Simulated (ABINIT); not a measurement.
## Al2O3 (R-3): changed settings of a GW run in ABINIT

Aim: change inputs of a GW run on Al2O3 (R-3) and see what moves.

Method: LDA and many-body steps on it, plane waves, in ABINIT 10.8.3.

## Step 1: The structure

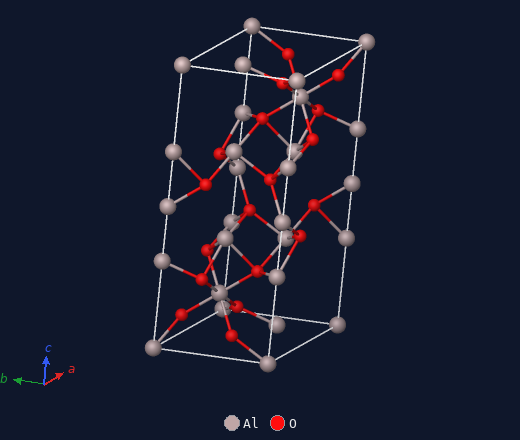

The cell as given, from a free direction (aluminium light grey, oxygen red). This picture shows the conventional cell, with its axes. Bonds to atoms that aren't drawn are left out. Some periodic images of atoms are drawn too.

The cell and positions are those that the Materials Project relaxed with its own functionals (PBE, PBE+U or r2SCAN), kept fixed. This is not the form that Al2O3 usually takes at ambient conditions.

## Step 2: Screening, 2×2×2 mesh, 91 bands, screening to 122.5 eV

This step: ABINIT 10.8.3; RPA screening on LDA, plane waves, norm-conserving pseudopotentials.

The RPA dielectric matrix is built and inverted for each q.

The input, run.abi:

```
acell 3*1.0 Angstrom
rprim 
  2.398800013908 1.384947833785 4.462708699993
  -2.398800013908 1.384947833785 4.462708699993
  0.000000000000 -2.769895667501 4.462708700014
ntypat 2
znucl 13 8
natom 10
typat 1 1 1 1 2 2 2 2 2 2
xred 
  0.000000000000 0.000000000000 0.000000000000
  0.500000000000 0.500000000000 0.500000000000
  0.693198150000 0.693198150000 0.693198150000
  0.306801850000 0.306801850000 0.306801850000
  0.396037710000 0.107972520000 0.720361470000
  0.892027480000 0.279638530000 0.603962290000
  0.279638530000 0.603962290000 0.892027480000
  0.720361470000 0.396037710000 0.107972520000
  0.107972520000 0.720361470000 0.396037710000
  0.603962290000 0.892027480000 0.279638530000
pp_dirpath "pseudos"
pseudos "Al.upf, O.upf"
ecut 36
ngkpt 2 2 2
nshiftk 1
shiftk 0 0 0
kptopt 1
chksymbreak 0
istwfk *1
occopt 1
irdwfk 1
optdriver 3
nband 91
ecuteps 4.5
inclvkb 2
awtr 1
symchi 1
indata_prefix "in"
outdata_prefix "out"
tmpdata_prefix "tmp"
```

On the command line:

```sh
$ OMP_NUM_THREADS=1 mpirun -n 4 abinit run.abi > log
```

What it wrote:

```text
.Version 10.8.3 of ABINIT. v10.8.2 released Aug 2026.

 Symmetries : space group R-3 (#148); Bravais hR (rhombohedral)
[... echo of the input left out ...]
== DATASET  1 ==================================================================
-   mpi_nproc: 4, omp_nthreads: 1 (-1 if OMP is not activated)

--- !DatasetInfo
iteration_state: {dtset: 1, }
dimensions: {natom: 10, nkpt: 4, mband: 91, nsppol: 1, nspinor: 1, nspden: 1, mpw: 6226, }
cutoff_energies: {ecut:  36.0, pawecutdg:  -1.0, }
electrons: {nelect:   4.80000000E+01, charge:   0.00000000E+00, occopt:   1.00000000E+00, tsmear:   1.00000000E-02, }

 SCREENING: Calculation of the susceptibility and dielectric matrices

 Based on a program developped by R.W. Godby, V. Olevano, G. Onida, and L. Reining.
 Incorporated in ABINIT by V. Olevano, G.-M. Rignanese, and M. Torrent.
.Using double precision arithmetic ; gwpc =  8

[... cell and pseudopotentials left out ...]
--------------------------------------------------------------------------------

 ==== K-mesh for the wavefunctions ====
 Number of points in the irreducible wedge :     4
[... list of points left out ...]
 Together with  6 symmetry operations and time-reversal symmetry
 yields     8 points in the full Brillouin Zone.

 ==== Q-mesh for the screening function ====
 Number of points in the irreducible wedge :     4
[... list of points left out ...]
 Together with  6 symmetry operations and time-reversal symmetry
 yields     8 points in the full Brillouin Zone.

 setmesh: FFT mesh size selected  =    40x   40x   40
          total number of points  =        64000

 vcoul_init : cutoff-mode = AUXILIARY_FUNCTION
 q-points for optical limit:   1
     1)      0.000010    0.000020    0.000030

- screening: taking advantage of time-reversal symmetry
- Maximum band index for partially occupied states nbvw = 24
- Remaining bands to be divided among processors   nbcw = 67
- Number of bands treated by each node ~16

 Number of electrons calculated from density =   48.0000; Expected =   48.0000
 average of density, n =  0.079959
 r_s =    1.4400
 omega_plasma =   27.2765 [eV]

 calculating chi0 at frequencies [eV] :
  1    0.000000E+00    0.000000E+00
  2    0.000000E+00    2.727654E+01

--------------------------------------------------------------------------------
  q-point number  1        q = ( 0.000000, 0.000000, 0.000000) [r.l.u.]
--------------------------------------------------------------------------------
[... chi0 elements left out ...]
 For q-point:  0.000010 0.000020 0.000030
  dielectric constant =   3.0260
  dielectric constant without local fields =   3.2646

  Average fulfillment of the sum rule on Im[epsilon] for q-point    1 :     43.42  [%]
[... wings left out ...]
  q-point number  2        q = ( 0.500000, 0.000000, 0.000000) [r.l.u.]
--------------------------------------------------------------------------------
[... chi0 elements left out ...]
  Average fulfillment of the sum rule on Im[epsilon] for q-point    2 :     51.18  [%]

 [... 2 further q-points ...]
```

Run time: 42 s. Hardware: 4 MPI ranks of Arm Neoverse N1, shared host; peak memory 1.2 GiB.

This step gave:

```
ε∞ with local fields, on this mesh, along the program's q direction : 3.026
the same without local fields                                       : 3.265
plasma frequency                                                    : 27.28 eV
plane waves in the screening matrix                                 : 285
```

Local fields lower ε∞ by 7 %. On a Γ-centred mesh this coarse the value itself is usually too large, while a short band sum pulls it down.

## Step 3: Base

The self-energy is evaluated for the states that the input lists, and the levels follow from it, in one-shot runs by the linearised quasiparticle equation.

This step: G0W0 on LDA, plane waves, norm-conserving pseudopotentials.

Edit run.abi of step 2 so:

```diff
@@ -31,8 +31,15 @@
 irdwfk 1
-optdriver 3
+optdriver 4
 nband 91
+gwcalctyp 0
+ecutsigx 36
+symsigma 1
+nkptgw 1
+kptgw 
+  0.0000000000 0.0000000000 0.0000000000
+bdgw 
+  23 26
 ecuteps 4.5
-inclvkb 2
-awtr 1
-symchi 1
+irdscr 1
+ppmodel 1
 indata_prefix "in"
```

What it wrote:

```text
.Version 10.8.3 of ABINIT. v10.8.2 released Aug 2026.

 Symmetries : space group R-3 (#148); Bravais hR (rhombohedral)
[... echo of the input left out ...]
== DATASET  1 ==================================================================
-   mpi_nproc: 4, omp_nthreads: 1 (-1 if OMP is not activated)

--- !DatasetInfo
iteration_state: {dtset: 1, }
dimensions: {natom: 10, nkpt: 4, mband: 91, nsppol: 1, nspinor: 1, nspden: 1, mpw: 6226, }
cutoff_energies: {ecut:  36.0, pawecutdg:  -1.0, }
electrons: {nelect:   4.80000000E+01, charge:   0.00000000E+00, occopt:   1.00000000E+00, tsmear:   1.00000000E-02, }

 SIGMA: Calculation of the GW corrections

 Based on a program developped by R.W. Godby, V. Olevano, G. Onida, and L. Reining.
 Incorporated in ABINIT by V. Olevano, G.-M. Rignanese, and M. Torrent.
.Using double precision arithmetic ; gwpc =  8

[... cell and pseudopotentials left out ...]
--------------------------------------------------------------------------------

 ==== K-mesh for the wavefunctions ====
 Number of points in the irreducible wedge :     4
[... list of points left out ...]
 Together with  6 symmetry operations and time-reversal symmetry
 yields     8 points in the full Brillouin Zone.

 ==== Q-mesh for screening function ====
 Number of points in the irreducible wedge :     4
[... list of points left out ...]
 Together with  6 symmetry operations and time-reversal symmetry
 yields     8 points in the full Brillouin Zone.

 vcoul_init : cutoff-mode = AUXILIARY_FUNCTION
 q-points for optical limit:   1
     1)      0.000010    0.000020    0.000030
 setmesh: FFT mesh size selected  =    54x   54x   54
          total number of points  =       157464

 Number of electrons calculated from density =   48.0000; Expected =   48.0000
 average of density, n =  0.079959
 r_s =    1.4400
 omega_plasma =   27.2765 [eV]

 === KS Band Gaps ===
  >>>> For spin  1
   Minimum direct gap =   6.0449 [eV], located at k-point      :   0.0000  0.0000  0.0000
   Fundamental gap    =   6.0449 [eV], Top of valence bands at :   0.0000  0.0000  0.0000
                                       Bottom of conduction at :   0.0000  0.0000  0.0000
 SIGMA fundamental parameters:
 PLASMON POLE MODEL  1
 number of plane-waves for SigmaX                 6209
 number of plane-waves for SigmaC and W            285
 number of plane-waves for wavefunctions          6209
 number of bands                                    91
 number of independent spin polarizations            1
 number of spinorial components                      1
 number of k-points in IBZ                           4
 number of q-points in IBZ                           4
 number of symmetry operations                       6
 number of k-points in BZ                            8
 number of q-points in BZ                            8
 number of frequencies for dSigma/dE                 9
 frequency step for dSigma/dE [eV]                0.25
 number of omega for Sigma on real axis              0
 max omega for Sigma on real axis  [eV]           0.00
 zcut for avoiding poles [eV]                     0.10

 EPSILON^-1 parameters (SCR file):
 dimension of the eps^-1 matrix on file            285
 dimension of the eps^-1 matrix used               285
 number of plane-waves for wavefunctions          6209
 number of bands                                    91
 number of q-points in IBZ                           4
 number of frequencies                               2
 number of real frequencies                          1
 number of imag frequencies                          1

 matrix elements of self-energy operator (all in [eV])

 Perturbative Calculation

--- !SelfEnergy_ee
iteration_state: {dtset: 1, }
kpoint     : [   0.000,    0.000,    0.000, ]
spin       : 1
KS_gap     :    6.045
QP_gap     :    8.475
Delta_QP_KS:    2.431
data: !SigmaeeData |
     Band     E0 <VxcDFT>   SigX SigC(E0)      Z dSigC/dE  Sig(E)    E-E0       E
       23   4.754 -20.034 -25.114   4.405   0.820  -0.219 -20.588  -0.554   4.200
       24   4.754 -20.034 -25.114   4.405   0.820  -0.219 -20.588  -0.554   4.200
       25  10.799 -13.603  -8.392  -3.027   0.859  -0.164 -11.727   1.876  12.676
       26  13.646 -11.983  -6.257  -3.318   0.864  -0.158  -9.904   2.079  15.725

== END DATASET(S) ==============================================================
================================================================================

 -outvars: echo values of variables after computation  --------
           etotal      0.0000000000E+00
            nband          91
             nkpt           4
          spgroup         148
 [... the other variables as echoed above ...]

 Calculation completed.
```

Wall time 6.5 s (4 MPI ranks); peak memory 0.78 GiB.

This step gave:

- G0W0 gap on the points computed: 8.476 eV
- starting gap on the mesh: 6.045 eV
- k of the valence top: 0, 0, 0
- k of the conduction bottom: 0, 0, 0
- Z at the valence top: 0.82
- Z at the conduction bottom: 0.859
- least direct G0W0 gap on the computed points: 8.476 eV

The gap on the mesh goes from 6.04 eV to 8.48 eV, a correction of +2.43 eV.

## Step 4: Coulomb singularity

Edit run.abi of step 3 so:

```diff
@@ -44,2 +44,3 @@
 ppmodel 1
+gw_icutcoul 7
 indata_prefix "in"
```

What it wrote:

```text
.Version 10.8.3 of ABINIT. v10.8.2 released Aug 2026.

 Symmetries : space group R-3 (#148); Bravais hR (rhombohedral)
[... echo of the input left out ...]
== DATASET  1 ==================================================================
-   mpi_nproc: 4, omp_nthreads: 1 (-1 if OMP is not activated)

--- !DatasetInfo
iteration_state: {dtset: 1, }
dimensions: {natom: 10, nkpt: 4, mband: 91, nsppol: 1, nspinor: 1, nspden: 1, mpw: 6226, }
cutoff_energies: {ecut:  36.0, pawecutdg:  -1.0, }
electrons: {nelect:   4.80000000E+01, charge:   0.00000000E+00, occopt:   1.00000000E+00, tsmear:   1.00000000E-02, }

 SIGMA: Calculation of the GW corrections

 Based on a program developped by R.W. Godby, V. Olevano, G. Onida, and L. Reining.
 Incorporated in ABINIT by V. Olevano, G.-M. Rignanese, and M. Torrent.
.Using double precision arithmetic ; gwpc =  8

[... cell and pseudopotentials left out ...]
--------------------------------------------------------------------------------

 ==== K-mesh for the wavefunctions ====
 Number of points in the irreducible wedge :     4
[... list of points left out ...]
 Together with  6 symmetry operations and time-reversal symmetry
 yields     8 points in the full Brillouin Zone.

 ==== Q-mesh for screening function ====
 Number of points in the irreducible wedge :     4
[... list of points left out ...]
 Together with  6 symmetry operations and time-reversal symmetry
 yields     8 points in the full Brillouin Zone.

 vcoul_init : cutoff-mode = AUX_GB
 q-points for optical limit:   1
     1)      0.000010    0.000020    0.000030
 setmesh: FFT mesh size selected  =    54x   54x   54
          total number of points  =       157464

 Number of electrons calculated from density =   48.0000; Expected =   48.0000
 average of density, n =  0.079959
[...]
number of k-points in IBZ                           4
 number of q-points in IBZ                           4
 number of symmetry operations                       6
 number of k-points in BZ                            8
 number of q-points in BZ                            8
 number of frequencies for dSigma/dE                 9
 frequency step for dSigma/dE [eV]                0.25
 number of omega for Sigma on real axis              0
 max omega for Sigma on real axis  [eV]           0.00
 zcut for avoiding poles [eV]                     0.10

 EPSILON^-1 parameters (SCR file):
 dimension of the eps^-1 matrix on file            285
 dimension of the eps^-1 matrix used               285
 number of plane-waves for wavefunctions          6209
 number of bands                                    91
 number of q-points in IBZ                           4
 number of frequencies                               2
 number of real frequencies                          1
 number of imag frequencies                          1

 matrix elements of self-energy operator (all in [eV])

 Perturbative Calculation

--- !SelfEnergy_ee
iteration_state: {dtset: 1, }
kpoint     : [   0.000,    0.000,    0.000, ]
spin       : 1
KS_gap     :    6.045
QP_gap     :    8.599
Delta_QP_KS:    2.554
data: !SigmaeeData |
     Band     E0 <VxcDFT>   SigX SigC(E0)      Z dSigC/dE  Sig(E)    E-E0       E
       23   4.754 -20.034 -25.653   4.585   0.816  -0.226 -20.877  -0.844   3.911
       24   4.754 -20.034 -25.653   4.585   0.816  -0.226 -20.877  -0.844   3.911
       25  10.799 -13.603  -8.392  -3.208   0.854  -0.171 -11.892   1.711  12.510
       26  13.646 -11.983  -6.257  -3.499   0.858  -0.165 -10.071   1.912  15.558

== END DATASET(S) ==============================================================
================================================================================

 -outvars: echo values of variables after computation  --------
           etotal      0.0000000000E+00
            nband          91
             nkpt           4
          spgroup         148
 [... the other variables as echoed above ...]

 Calculation completed.
```

Wall time 6.4 s (4 MPI ranks); peak memory 0.78 GiB.

Numbers from this step:

```
G0W0 gap on the points computed              : 8.599 eV
starting gap on the mesh                     : 6.045 eV
k of the valence top                         : 0, 0, 0
k of the conduction bottom                   : 0, 0, 0
Z at the valence top                         : 0.816
Z at the conduction bottom                   : 0.854
least direct G0W0 gap on the computed points : 8.599 eV
```

Against G0W0 in ABINIT (2×2×2 mesh, 91 bands, screening to 122.5 eV, Godby-Needs plasmon pole), the gap moves by +0.123 eV.

## Step 5: Side by side

Times are wall times on 4 MPI ranks of Arm Neoverse N1, shared host, good to a factor of about two. A run's time includes the screening step that it read.

```csv
run,mesh,bands,screening cutoff (eV),DFT gap (eV),gap on the mesh (eV),direct (eV),ε∞ used,time
base,2×2×2,91,122.5,6.045,8.476,8.476,3.03,49 s
Coulomb singularity,2×2×2,91,122.5,6.045,8.599,8.599,3.03,49 s
```

## Step 6: Outcome

```json
{"base": "8.476 eV", "Coulomb singularity": "8.599 eV", "known limits": "not at the basis limit; coarse k mesh"}
```

**Reading.** Coulomb singularity: +0.123 eV against base (keys changed: gw_icutcoul). Bands and cutoff are finite, so the gap is not at the basis limit. The miss can reach some tenths of an eV and take either sign; the mesh is an error of its own. In the G0W0 runs levels were corrected at 1 k point alone, so a gap called «on the mesh» is the least over those, and an edge elsewhere would be missed. The 2×2×2 mesh is coarse for this cell, which bears on the long-range parts of exchange and screening.

[Paths, hosts, dates, memory and timing lines, banners, echoed tables and standing remarks are left out of the program output.]

[Logs are printed without paths, hosts, clocks, repeated set-up lines and the standing remarks that a program may print on its own settings, such as how far it seeks lower states.]

[Runs of the session that timed out or met a known fault of the program may be left out.]

[Hosts, paths, dates, database ids (printed as entryN), source tags and the programs' standing remarks are cut or masked in the printed files.]

[G0W0 gaps are taken among the corrected bands and points alone; a level outside them can change the order at an edge.]

[Where the unnamed code stands beside ABINIT at settings called matched, ABINIT's density can come from a denser mesh and the files from another edition; pairs whose starting gaps differed by over 0.03 eV were left out, so agreement reads better than it is.]
